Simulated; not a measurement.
# K on the Al site in Al₂O₃: how the atoms around it move

K on the Al site in Al₂O₃, a crystal with space group R3̄c: charge state +1, in a supercell of 80 atoms whose total spin moment was set to 1 μB. The atoms were relaxed with PBEsol.

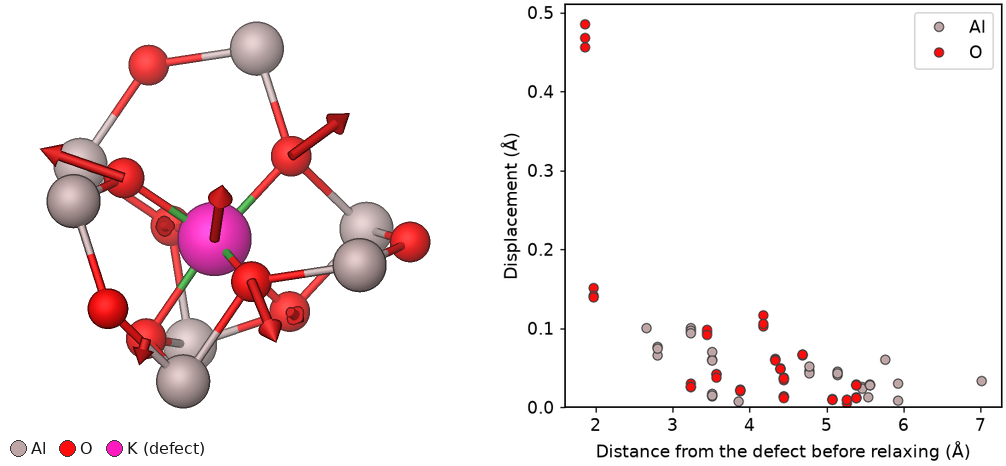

Left: the surroundings of the defect before relaxing, with arrows 3 times as long as the displacements. Right: how far each other atom moves.

The nearest neighbours of the K atom are six O. Their distance from it grows from 1.92 to 2.31 Å on average. K itself leaves the site's centre by 0.45 Å. The largest displacement of another atom is 0.49 Å; beyond 4.8 Å, half the shortest distance between a defect and its periodic image, no atom moves by more than 0.07 Å.

Measured cost: 4.3 min on 4 threads of Arm Neoverse V1, shared host (relaxation of atoms, PBEsol, spin-polarised, KAl31O48, 80 atoms, charge +1, k-mesh 1×1×1, cutoff 420 eV).
